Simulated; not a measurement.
**AlBH₇NSi: a spread of methods and bases**

How do the results and run time of AlBH₇NSi respond when the settings are drawn wide?

Program: an electronic-structure code, Gaussian basis. Level of theory: the settings change from run to run. These are calculated values, not measurements.

1 further run of the same task is left out (it didn't finish).

### 1 The geometry

The geometry comes from an earlier relaxation with PBE0-D4 in a triple-zeta def2 set; it is a stationary point, not always the lowest conformer.

SMILES `NB[SiH2][AlH2]`, 11 atoms, charge 0, spin multiplicity 1.

Atoms are counted from 1 here; the program's logs count them from 0.

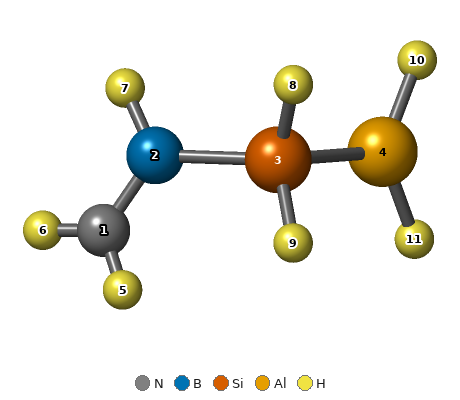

The structure; nitrogen grey, boron blue, silicon orange, aluminium amber, hydrogen yellow; atoms are numbered from 1 in the order of the file.

As a file:

```xyz
11
AlBH7NSi
N    -1.0033    1.9689    0.1003
B     0.1381    1.2755   -0.2745
Si    0.7452   -0.3708    0.7176
Al    0.1623   -2.3405   -0.6174
H    -1.5610    1.7311    0.9038
H    -1.3440    2.7753   -0.3978
H     0.7271    1.6614   -1.2463
H     2.2213   -0.3322    0.9417
H     0.0879   -0.4637    2.0602
H     1.1522   -2.9266   -1.7167
H    -1.2606   -3.0355   -0.4502
```

### 2 r2SCAN50/def2-mTZVP

This run has charge -1, multiplicity 2, restricted open-shell orbitals, D3(BJ) with three-body dispersion.

Input file in.yaml:

```yaml
crystal:
  periodic: [false, false, false]
  atoms:
    - {symbol: N, position_ang: [-1.003297, 1.968948, 0.100292]}
    - {symbol: B, position_ang: [0.138120, 1.275529, -0.274533]}
    - {symbol: Si, position_ang: [0.745172, -0.370807, 0.717643]}
    - {symbol: Al, position_ang: [0.162328, -2.340465, -0.617422]}
    - {symbol: H, position_ang: [-1.560954, 1.731095, 0.903792]}
    - {symbol: H, position_ang: [-1.344046, 2.775292, -0.397779]}
    - {symbol: H, position_ang: [0.727115, 1.661393, -1.246257]}
    - {symbol: H, position_ang: [2.221348, -0.332152, 0.941669]}
    - {symbol: H, position_ang: [0.087888, -0.463745, 2.060220]}
    - {symbol: H, position_ang: [1.152226, -2.926619, -1.716686]}
    - {symbol: H, position_ang: [-1.260598, -3.035469, -0.450237]}
basis:
  gaussian: {orbitals: def2-mTZVP}
total_charge: -1
magnetization: {spin_polarized: false, initial_magnetization: 1}
hamiltonian: {xc: {name: r2SCAN50}, dispersion: d3bjatm}
output: {forces: true}
```

The run is started by

```console
dft run in.yaml --threads 2 --pin off --events-out ev --progress --plain --max-ram 4352MiB
```

Output, cut to the lines that bear on the results:

```text
Functional definition: r2SCAN50
  name "r2SCAN50"
  cite "Bursch, Neugebauer, Ehlert & Grimme, J. Chem. Phys. 156, 134105 (2022) doi:10.1063/5.0086040"
  cite "Furness, Kaplan, Ning, Perdew & Sun, J. Phys. Chem. Lett. 11, 8208 (2020) doi:10.1021/acs.jpclett.0c02405"
  cite "Furness, Kaplan, Ning, Perdew & Sun, J. Phys. Chem. Lett. 11, 9248 (2020) doi:10.1021/acs.jpclett.0c03077"
  parent r2scan
[...]
960 factors; integrals over basis functions are off by at most 9.9e-4 eV
[...]
mean field -16752.63079092 eV, -615.6478262251 hartree, gradient 2.3e-5 eV, S^2 0.750000; 0 other end points of the search recorded, 0 dependent functions left out
[...]
reference -16752.63080260 eV, -615.6478266545 hartree; 24, 23 occupied and 79, 80 virtual orbitals, 960 factors
Total energy: -16752.71392772 eV, -615.6508814465 hartree
Atom 0 at    -1.003297     1.968948     0.100292 Å, force    -0.609516     0.652300     0.076962 eV/Å
Atom 1 at     0.138120     1.275529    -0.274533 Å, force     0.553835    -0.416537     0.334867 eV/Å
Atom 2 at     0.745172    -0.370807     0.717643 Å, force    -0.130949    -0.345608    -0.555835 eV/Å
Atom 3 at     0.162328    -2.340465    -0.617422 Å, force     0.059292     0.026118     0.171303 eV/Å
Atom 4 at    -1.560954     1.731095     0.903792 Å, force     0.254705     0.061152    -0.305994 eV/Å
Atom 5 at    -1.344046     2.775292    -0.397779 Å, force    -0.004542    -0.378875     0.147252 eV/Å
Atom 6 at     0.727115     1.661393    -1.246257 Å, force    -0.105573     0.040693     0.064269 eV/Å
Atom 7 at     2.221348    -0.332152     0.941669 Å, force     0.013586     0.170391     0.132266 eV/Å
Atom 8 at     0.087888    -0.463745     2.060220 Å, force     0.050459     0.233145     0.093740 eV/Å
Atom 9 at     1.152226    -2.926619    -1.716686 Å, force     0.126794    -0.012147    -0.165279 eV/Å
Atom 10 at    -1.260598    -3.035469    -0.450237 Å, force    -0.208090    -0.030633     0.006448 eV/Å
Dipole moment:    -0.385609     1.588616     0.459776 e Å
```

Wall time 15 s (2 threads of Arm Neoverse N1, shared host).

Largest force 0.896 eV/Å.

### 3 revPBE0/def2-TZVP

Options: unrestricted orbitals, atoms shaken by 0.08 Å, density fitting with cc-pVTZ-jkfit, high accuracy.

Input file in.yaml:

```yaml
crystal:
  periodic: [false, false, false]
  atoms:
    - {symbol: N, position_ang: [-1.011426, 1.999397, 0.066090]}
    - {symbol: B, position_ang: [0.270960, 1.338369, -0.056587]}
    - {symbol: Si, position_ang: [0.892662, -0.438718, 0.856644]}
    - {symbol: Al, position_ang: [0.240361, -2.300345, -0.724496]}
    - {symbol: H, position_ang: [-1.574338, 1.577155, 0.711274]}
    - {symbol: H, position_ang: [-1.288968, 2.899892, -0.354793]}
    - {symbol: H, position_ang: [0.778125, 1.668673, -1.165801]}
    - {symbol: H, position_ang: [2.089210, -0.267208, 0.825370]}
    - {symbol: H, position_ang: [0.052584, -0.507044, 2.049489]}
    - {symbol: H, position_ang: [1.096730, -2.968685, -1.793323]}
    - {symbol: H, position_ang: [-1.304235, -3.068497, -0.477035]}
basis:
  gaussian: {orbitals: def2-TZVP, fitting: {mean_field: cc-pVTZ-jkfit}}
magnetization: {spin_polarized: true, initial_magnetization: 0}
hamiltonian: {xc: {name: revPBE0}}
accuracy: high
output: {forces: true}
```

Launched as before.

Output, cut to the lines that bear on the results:

```text
Functional definition: revPBE0
  name "revPBE0"
  cite "Zhang & Yang, Phys. Rev. Lett. 80, 890 (1998) doi:10.1103/PhysRevLett.80.890"
  cite "Adamo & Barone, J. Chem. Phys. 110, 6158 (1999) doi:10.1063/1.478522"
  cite "Perdew, Burke & Ernzerhof, Phys. Rev. Lett. 77, 3865 (1996) doi:10.1103/PhysRevLett.77.3865"
[...]
610 factors; integrals over basis functions are off by at most 4.7e-1 eV
[...]
mean field -16750.72718037 eV, -615.5778698280 hartree, gradient 4.4e-8 eV, S^2 0.000000; 0 other end points of the search recorded, 0 dependent functions left out
[...]
reference -16750.72718495 eV, -615.5778699963 hartree; 23, 23 occupied and 155, 155 virtual orbitals, 610 factors
Total energy: -16750.72718495 eV, -615.5778699963 hartree
Atom 0 at    -1.011426     1.999397     0.066090 Å, force     3.342694     0.442773    -1.378237 eV/Å
Atom 1 at     0.270960     1.338369    -0.056587 Å, force    -1.528445     0.385204    -2.467228 eV/Å
Atom 2 at     0.892662    -0.438718     0.856644 Å, force    -9.874411    -0.250005    -1.795347 eV/Å
Atom 3 at     0.240361    -2.300345    -0.724496 Å, force    -1.791097    -0.094919     1.358624 eV/Å
Atom 4 at    -1.574338     1.577155     0.711274 Å, force    -2.275488    -0.393037     2.033402 eV/Å
Atom 5 at    -1.288968     2.899892    -0.354793 Å, force     0.198794    -1.239530     0.398485 eV/Å
Atom 6 at     0.778125     1.668673    -1.165801 Å, force     0.381899    -0.009909     1.296054 eV/Å
Atom 7 at     2.089210    -0.267208     0.825370 Å, force     9.485994     1.002797     0.619988 eV/Å
Atom 8 at     0.052584    -0.507044     2.049489 Å, force     0.221073    -0.302692     0.883636 eV/Å
Atom 9 at     1.096730    -2.968685    -1.793323 Å, force     0.654499    -0.253615    -0.736046 eV/Å
Atom 10 at    -1.304235    -3.068497    -0.477035 Å, force     1.184487     0.712933    -0.213331 eV/Å
Dipole moment:    -0.105599     0.305297     0.128143 e Å
```

It took 19 s on 2 threads of Arm Neoverse N1, shared host.

Largest force 10.039 eV/Å, dipole 1.67 D, ⟨S²⟩ 0.000.

### 4 SVWN5/def2-TZVP

Set apart from the defaults: multiplicity 3, the search for lower states set to off.

Input file in.yaml:

```yaml
crystal:
  periodic: [false, false, false]
  atoms:
    - {symbol: N, position_ang: [-1.003297, 1.968948, 0.100292]}
    - {symbol: B, position_ang: [0.138120, 1.275529, -0.274533]}
    - {symbol: Si, position_ang: [0.745172, -0.370807, 0.717643]}
    - {symbol: Al, position_ang: [0.162328, -2.340465, -0.617422]}
    - {symbol: H, position_ang: [-1.560954, 1.731095, 0.903792]}
    - {symbol: H, position_ang: [-1.344046, 2.775292, -0.397779]}
    - {symbol: H, position_ang: [0.727115, 1.661393, -1.246257]}
    - {symbol: H, position_ang: [2.221348, -0.332152, 0.941669]}
    - {symbol: H, position_ang: [0.087888, -0.463745, 2.060220]}
    - {symbol: H, position_ang: [1.152226, -2.926619, -1.716686]}
    - {symbol: H, position_ang: [-1.260598, -3.035469, -0.450237]}
basis:
  gaussian: {orbitals: def2-TZVP}
magnetization: {spin_polarized: true, initial_magnetization: 2}
hamiltonian: {xc: {name: SVWN5}}
scf: {lower_state_search: off}
output: {forces: true}
```

The command is unchanged.

Output, cut to the lines that bear on the results:

```text
Functional definition: SVWN5
  name "SVWN5"
  cite "Dirac, Proc. Camb. Phil. Soc. 26, 376 (1930) doi:10.1017/S0305004100016108"
  cite "Slater, Phys. Rev. 81, 385 (1951) doi:10.1103/PhysRev.81.385"
  cite "Vosko, Wilk & Nusair, Can. J. Phys. 58, 1200 (1980) doi:10.1139/p80-159"
[...]
1143 factors; their error is unknown
[...]
mean field -16671.99309986 eV, -612.6844457371 hartree, gradient 3.4e-6 eV, S^2 2.002673; 0 other end points of the search recorded, 0 dependent functions left out
[...]
reference -16671.99315040 eV, -612.6844475942 hartree; 24, 22 occupied and 154, 156 virtual orbitals, 1143 factors
Total energy: -16671.99315040 eV, -612.6844475942 hartree
Atom 0 at    -1.003297     1.968948     0.100292 Å, force     0.421327    -0.476300     0.124996 eV/Å
Atom 1 at     0.138120     1.275529    -0.274533 Å, force    -0.338226    -0.163552    -0.464544 eV/Å
Atom 2 at     0.745172    -0.370807     0.717643 Å, force     0.185590     0.982053     0.378287 eV/Å
Atom 3 at     0.162328    -2.340465    -0.617422 Å, force    -0.269007    -0.726200    -0.531481 eV/Å
Atom 4 at    -1.560954     1.731095     0.903792 Å, force    -0.406857    -0.189538     0.398081 eV/Å
Atom 5 at    -1.344046     2.775292    -0.397779 Å, force    -0.067847     0.467339    -0.239793 eV/Å
Atom 6 at     0.727115     1.661393    -1.246257 Å, force     0.253116    -0.136298    -0.066368 eV/Å
Atom 7 at     2.221348    -0.332152     0.941669 Å, force     0.191471    -0.239569    -0.035266 eV/Å
Atom 8 at     0.087888    -0.463745     2.060220 Å, force    -0.112144    -0.174624     0.113667 eV/Å
Atom 9 at     1.152226    -2.926619    -1.716686 Å, force     0.393157     0.341004    -0.007681 eV/Å
Atom 10 at    -1.260598    -3.035469    -0.450237 Å, force    -0.250580     0.315685     0.330102 eV/Å
Dipole moment:    -0.280256     0.734419     0.288156 e Å
Checks for a lower state left out: stability, starts, cluster_reference, orbital_swaps, neighbouring_geometries, increment
```

Run time: 4 s. Hardware: 2 threads of Arm Neoverse N1, shared host.

Largest force 1.069 eV/Å, dipole 4.02 D, ⟨S²⟩ 2.003.

### 5 B2PLYP/def2-mTZVP

Changes to in.yaml since step 4:

```diff
@@ -15,6 +15,4 @@
 basis:
-  gaussian: {orbitals: def2-TZVP}
-magnetization: {spin_polarized: true, initial_magnetization: 2}
-hamiltonian: {xc: {name: SVWN5}}
-scf: {lower_state_search: off}
+  gaussian: {orbitals: def2-mTZVP}
+hamiltonian: {xc: {name: B2PLYP}}
 output: {forces: true}
```

Same command.

Output, cut to the lines that bear on the results:

```text
Functional definition: B2PLYP
  name "B2PLYP"
  cite "Grimme, J. Chem. Phys. 124, 034108 (2006) doi:10.1063/1.2148954"
  cite "Becke, Phys. Rev. A 38, 3098 (1988) doi:10.1103/PhysRevA.38.3098"
  cite "Lee, Yang & Parr, Phys. Rev. B 37, 785 (1988) doi:10.1103/PhysRevB.37.785"
[...]
960 factors; integrals over basis functions are off by at most 9.9e-4 eV
[...]
mean field -16742.51843692 eV, -615.2762040701 hartree, gradient 2.6e-6 eV, S^2 0.000000; 0 other end points of the search recorded, 0 dependent functions left out
12 core orbitals not correlated: weight in the atoms' cores, before any rotation towards them, 1.000 or more for the frozen orbitals, at most 0.000 for the correlated occupied ones
reference -16742.51864286 eV, -615.2762116385 hartree; 11, 11 occupied and 80, 80 virtual orbitals, 960 factors
second order -12.97669812 eV of doubles, -0.00000000 eV of singles
[...]
Atom 1 at     0.138120     1.275529    -0.274533 Å, force     0.279376    -0.022700    -0.163795 eV/Å
Atom 2 at     0.745172    -0.370807     0.717643 Å, force     0.068083    -0.061234     0.050051 eV/Å
Atom 3 at     0.162328    -2.340465    -0.617422 Å, force    -0.009843    -0.071271    -0.021760 eV/Å
Atom 4 at    -1.560954     1.731095     0.903792 Å, force    -0.102959     0.011907     0.107254 eV/Å
Atom 5 at    -1.344046     2.775292    -0.397779 Å, force    -0.079265     0.120500    -0.045885 eV/Å
Atom 6 at     0.727115     1.661393    -1.246257 Å, force    -0.098525    -0.043248     0.129666 eV/Å
Atom 7 at     2.221348    -0.332152     0.941669 Å, force    -0.089198     0.009839     0.009758 eV/Å
Atom 8 at     0.087888    -0.463745     2.060220 Å, force     0.039760     0.025427    -0.069737 eV/Å
Atom 9 at     1.152226    -2.926619    -1.716686 Å, force    -0.037980     0.013661     0.030718 eV/Å
Atom 10 at    -1.260598    -3.035469    -0.450237 Å, force     0.045534     0.013479    -0.014158 eV/Å
Dipole moment:    -0.352062     0.343280     0.058845 e Å
```

It took 11 s on 2 threads of Arm Neoverse N1, shared host.

Largest force 0.325 eV/Å, dipole 2.38 D.

(Continued in part 2 of 2.)
